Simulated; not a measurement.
# AlInSb2: a normal mode against strain, part 2 of 2

Aim: map the energy of AlInSb2 (P-4m2, No. 115; 4 atoms in the cell) over two coordinates, and find its wells, ridges and stiffness.

DFT PBEsol, scalar-relativistic, plane waves, PAW. The steps go on from the part before.

## (6) Point (−0.39 Å, −2.33 %)

File input.yaml:

```yaml
crystal:
  lattice:
    - [4.5297125026, 0.0, 0.0]
    - [0.0, 4.5297125026, 0.0]
    - [0.0, 0.0, 6.1831993478]
  atoms:
    - { symbol: Al, position: [-0.0873245597, 0.0, 0.0] }
    - { symbol: In, position: [0.5605442939, 0.5, 0.5] }
    - { symbol: Sb, position: [0.0481987071, 0.5, 0.2334933427] }
    - { symbol: Sb, position: [0.4140596391, 0.0, 0.7665066573] }
basis:
  ecutwfc: 420
kpoints:
  mp_grid: { grid: [8, 8, 6] }
hamiltonian:
  xc: pbesol
scf:
  occupations: { method: gaussian, width: 0.05 }
output:
  forces: true
  stress: true
  eigenvalues: true
```

Command:

```sh
$ dft run input.yaml --threads 1 --pin off --max-ram 2048MiB --backend cpu --events-out ev --progress --plain --runs-dir out
```

The program printed, shortened:

```text
[...]
SCF converged after 7 iterations
Free energy (F): -18866.282285 eV
[...]
E sigma→0 (E₀):  -18866.282284 eV
Entropy (-TS):   -0.000003 eV (-0.001 meV/atom)
Fermi energy:    6.972362 eV
[...]
--- Forces (eV/Å), atoms counted from 1 ---
  atom   1  Al     0.18051866     0.00000000     0.35838401
  atom   2  In    -0.38815222     0.00000000     0.50639725
  atom   3  Sb    -0.34869865     0.00000000    -0.48087107
  atom   4  Sb     0.55632743     0.00000000    -0.38390846
[...]
--- Stress (GPa, compression-positive) ---
       -0.770619       0.000000      -0.626798
        0.000000      -2.287415       0.000000
       -0.626797       0.000000      -0.162135
  P = ⅓ Tr σ = -1.0734 GPa (-10.734 kbar)
--- Band table (eV; the first three rows and the last of 130) ---
  k-point 0: bands = ["-21.7445", "-21.7176", "-21.7095", "-21.6863", "-21.6850", "-21.6830", "-21.6781", "-21.6780", "-21.6668", "-21.6661", "-7.7717", "-7.7374", "-7.7040", "-7.6755", "-7.6607", "-3.9956", "-1.9797", "1.1273", "4.2650", "4.3805", "5.9816", "6.6966", "6.8724", "7.0723", [...]
[...]
```

Wall time 20 s (1 thread of Intel Xeon 6975P-C (Granite Rapids), shared host); peak memory 0.63 GiB.

That is 208 meV from the zero.

## (7) Grid point (−0.39 Å, −4.67 %)

Edit input.yaml of step 6 so:

```diff
@@ -2,5 +2,5 @@
   lattice:
-    - [4.5297125026, 0.0, 0.0]
-    - [0.0, 4.5297125026, 0.0]
-    - [0.0, 0.0, 6.1831993478]
+    - [4.5820998266, 0.0, 0.0]
+    - [0.0, 4.5820998266, 0.0]
+    - [0.0, 0.0, 6.0350608562]
   atoms:
```

Command:

```sh
$ dft run input.yaml --threads 1 --pin off --max-ram 2048MiB --backend cpu --events-out ev --progress --plain --runs-dir out
```

The program printed, shortened:

```text
[...]
SCF converged after 7 iterations
Free energy (F): -18866.248724 eV
[...]
E sigma→0 (E₀):  -18866.248723 eV
Entropy (-TS):   -0.000002 eV (-0.001 meV/atom)
Fermi energy:    6.959986 eV
[...]
--- Forces (eV/Å), atoms counted from 1 ---
  atom   1  Al     0.17349978     0.00000000     0.36102062
  atom   2  In    -0.39079674     0.00000000     0.51966310
  atom   3  Sb    -0.35436504     0.00000000    -0.51537920
  atom   4  Sb     0.57165580     0.00000000    -0.36530276
[...]
--- Stress (GPa, compression-positive) ---
       -1.039443       0.000000      -0.705845
        0.000000      -2.670993       0.000000
       -0.705844       0.000000       0.422467
  P = ⅓ Tr σ = -1.0960 GPa (-10.960 kbar)
--- Band table (eV; the first three rows and the last of 130) ---
  k-point 0: bands = ["-21.7327", "-21.7059", "-21.6978", "-21.6752", "-21.6733", "-21.6708", "-21.6650", "-21.6650", "-21.6563", "-21.6524", "-7.7546", "-7.7249", "-7.6893", "-7.6621", "-7.6428", "-3.9846", "-1.8963", "1.2590", "4.1542", "4.2744", "5.9238", "6.7679", "6.8575", "7.0625", [...]
[...]
```

It took 20 s on 1 thread of Intel Xeon 6975P-C (Granite Rapids), shared host; peak memory 0.63 GiB.

Energy on the map's scale: 242 meV.

## (8) Point (−0.39 Å, 0.00 %)

Edit input.yaml of step 7 so:

```diff
@@ -2,5 +2,5 @@
   lattice:
-    - [4.5820998266, 0.0, 0.0]
-    - [0.0, 4.5820998266, 0.0]
-    - [0.0, 0.0, 6.0350608562]
+    - [4.4775490561, 0.0, 0.0]
+    - [0.0, 4.4775490561, 0.0]
+    - [0.0, 0.0, 6.3307047689]
   atoms:
```

Command:

```sh
$ dft run input.yaml --threads 1 --pin off --max-ram 2048MiB --backend cpu --events-out ev --progress --plain --runs-dir out
```

The program printed, shortened:

```text
Warning: RAYON_NUM_THREADS=1 ignored (pool sized by the plan → 1); use --threads N
[...]
[... 5 set-up lines as earlier in the session ...]
[...]
Crystal: 4 atoms, lattice volume = 126.921 Å³
Basis set: ecut = 420 eV, 2477 PW (Γ), exchange–correlation on 60×60×90 points (8 copies of the dense FFT grid, shifted against one another)
Bands: 28, of which v1, the nominal top of the filled ones, is band 23 counted from 1 (22 counted from 0)
[... 2 set-up lines as earlier in the session ...]
k-points: 130 of 384 (time reversal used)
[...]
SCF iter   1: F=—  HF=-18866.305860 eV  |F-HF|=—  |Δ(HF+E_count)|=         —  Δρ=2.91e-3  dr2=1.56e-2  ethr=1.77e-3  ⟨swp⟩=7.3  Hψ=17347  notcnv=0
[...]
SCF iter   7: F=-18866.297697 eV  HF=-18866.297697 eV  |F-HF|=2.93e-8  |Δ(HF+E_count)|=   2.44e-7  Δρ=5.77e-6  dr2=4.17e-8  ethr=2.17e-10  ⟨swp⟩=10.0  Hψ=17791  notcnv=0
[...]
SCF converged after 7 iterations
Free energy (F): -18866.297697 eV
[...]
E sigma→0 (E₀):  -18866.297694 eV
Entropy (-TS):   -0.000005 eV (-0.001 meV/atom)
Fermi energy:    6.993448 eV
[...]
--- Forces (eV/Å), atoms counted from 1 ---
  atom   1  Al     0.18449326     0.00000000     0.35424673
  atom   2  In    -0.38194029     0.00000000     0.49232775
  atom   3  Sb    -0.34244452     0.00000000    -0.44987769
  atom   4  Sb     0.53988896     0.00000000    -0.39669588
[...]
--- Stress (GPa, compression-positive) ---
       -0.446487       0.000000      -0.547696
        0.000000      -1.856527       0.000000
       -0.547696       0.000000      -0.849586
  P = ⅓ Tr σ = -1.0509 GPa (-10.509 kbar)
--- Band table (eV; the first three rows and the last of 130) ---
[... band rows left out ...]
[...]
```

It took 20 s on 1 thread of Intel Xeon 6975P-C (Granite Rapids), shared host; peak memory 0.62 GiB.

That is 193 meV from the zero.

## (9) Grid point (−0.39 Å, 4.67 %)

Edit input.yaml of step 8 so:

```diff
@@ -2,5 +2,5 @@
   lattice:
-    - [4.4775490561, 0.0, 0.0]
-    - [0.0, 4.4775490561, 0.0]
-    - [0.0, 0.0, 6.3307047689]
+    - [4.3729982856, 0.0, 0.0]
+    - [0.0, 4.3729982856, 0.0]
+    - [0.0, 0.0, 6.6263486816]
   atoms:
```

Command:

```sh
$ dft run input.yaml --threads 1 --pin off --max-ram 2048MiB --backend cpu --events-out ev --progress --plain --runs-dir out
```

The program printed, shortened:

```text
[...]
SCF converged after 7 iterations
Free energy (F): -18866.264691 eV
[...]
E sigma→0 (E₀):  -18866.264597 eV
Entropy (-TS):   -0.000187 eV (-0.047 meV/atom)
Fermi energy:    7.040892 eV
[...]
--- Forces (eV/Å), atoms counted from 1 ---
  atom   1  Al     0.18290073     0.00000000     0.34124308
  atom   2  In    -0.35949683     0.00000000     0.46067235
  atom   3  Sb    -0.32740967     0.00000000    -0.40044554
  atom   4  Sb     0.50400389     0.00000000    -0.40146817
[...]
--- Stress (GPa, compression-positive) ---
        0.382256       0.000000      -0.398466
        0.000000      -0.833818       0.000000
       -0.398466       0.000000      -2.503683
  P = ⅓ Tr σ = -0.9851 GPa (-9.851 kbar)
--- Band table (eV; the first three rows and the last of 130) ---
  k-point 0: bands = ["-21.7200", "-21.6937", "-21.6857", "-21.6629", "-21.6590", "-21.6589", "-21.6567", "-21.6520", "-21.6476", "-21.6364", "-7.7822", "-7.7329", "-7.7057", "-7.6769", "-7.6729", "-3.9769", "-2.1711", "0.8082", "4.6725", "4.7772", "6.2184", "6.4563", "7.0097", "7.1073", [...]
[...]
```

Wall time 25 s (1 thread of Intel Xeon 6975P-C (Granite Rapids), shared host); peak memory 0.62 GiB.

On the map this point reads 226 meV.

## (10) Energy over the grid

28 points were computed, 21 more follow by symmetry. Energies in meV, from the relaxed high-symmetry cell:

| strain +e along z and -e/2 along x and y (%) ↓, amplitude of mode 4 (47 cm⁻¹), largest displacement in the unstrained cell (Å) → | −0.39 | −0.26 | −0.13 | 0.00 | 0.13 | 0.26 | 0.39 |
| --- | --- | --- | --- | --- | --- | --- | --- |
| 7.00 | 278 | 175 | 122 | 106 | 122 | 175 | 278 |
| 4.67 | 226 | 117 | 62 | 46 | 62 | 117 | 226 |
| 2.33 | 198 | 85 | 28 | 11 | 28 | 85 | 198 |
| 0.00 | 193 | 76 | 17 | 0 | 17 | 76 | 193 |
| −2.33 | 208 | 88 | 28 | 10 | 28 | 88 | 208 |
| −4.67 | 242 | 119 | 58 | 40 | 58 | 119 | 242 |
| −7.00 | 291 | 166 | 104 | 86 | 104 | 166 | 291 |

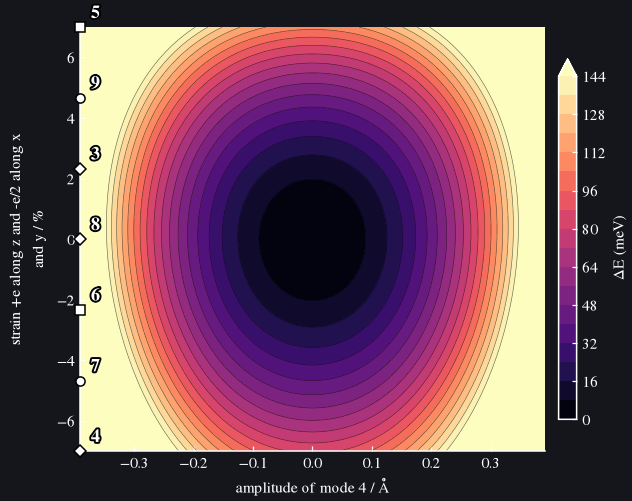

The map; numbers mark the steps of this session that print a point's run. In the figure: filled contours, one colour for all values above the top of the scale.

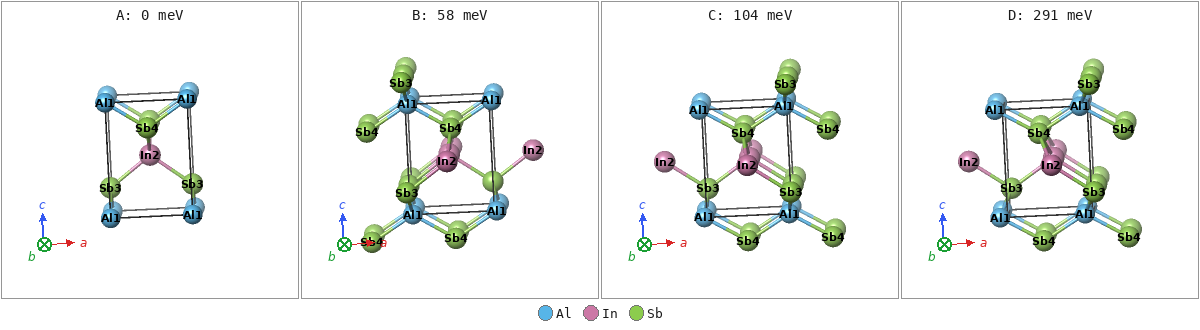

Structures on the grid, at one scale: A at (0.00 Å, 0.00 %); B at (0.13 Å, −4.67 %); C at (−0.13 Å, −7.00 %); D at (−0.39 Å, −7.00 %).

The pressure (GPa) at each point:

| strain +e along z and -e/2 along x and y (%) ↓, amplitude of mode 4 (47 cm⁻¹), largest displacement in the unstrained cell (Å) → | −0.39 | −0.26 | −0.13 | 0.00 | 0.13 | 0.26 | 0.39 |
| --- | --- | --- | --- | --- | --- | --- | --- |
| 7.00 | −0.93 | −0.42 | −0.07 | 0.06 | −0.07 | −0.42 | −0.93 |
| 4.67 | −0.98 | −0.46 | −0.10 | 0.03 | −0.10 | −0.46 | −0.98 |
| 2.33 | −1.02 | −0.49 | −0.12 | 0.01 | −0.12 | −0.49 | −1.02 |
| 0.00 | −1.05 | −0.51 | −0.13 | 0.00 | −0.13 | −0.51 | −1.05 |
| −2.33 | −1.07 | −0.53 | −0.15 | −0.01 | −0.15 | −0.53 | −1.07 |
| −4.67 | −1.10 | −0.55 | −0.17 | −0.03 | −0.17 | −0.55 | −1.10 |
| −7.00 | −1.12 | −0.58 | −0.19 | −0.05 | −0.19 | −0.58 | −1.12 |

## (11) Outcome

What follows sums up all 2 parts.

| quantity | value |
| --- | --- |
| lowest point | (0.00 Å, 0.00 %), 0 meV |
| highest computed point | (−0.39 Å, −7.00 %), 291 meV above the lowest |
| pressure (GPa) | −1.12 at (−0.39 Å, −7.00 %) to 0.06 at (0.00 Å, 7.00 %); 0.00 at the lowest point |
| time for all points | 9.2 min on 1 thread, shared host |

What this shows: The lowest computed point is at (0.00 Å, 0.00 %), which is the relaxed high-symmetry cell itself. No other kind of well shows on this grid. The highest computed point, (−0.39 Å, −7.00 %), lies 291 meV above the lowest. Round the minimum the two coordinates are nearly uncoupled. The gap closes in part of the range. These runs have no spin-orbit coupling; with Sb it would split and shift bands.

These are semilocal Kohn-Sham gaps, which aren't the measured quantity. Such gaps usually fall short of the measured ones; spin-orbit coupling, left out here, narrows gaps with Sb, so the two errors partly cancel.
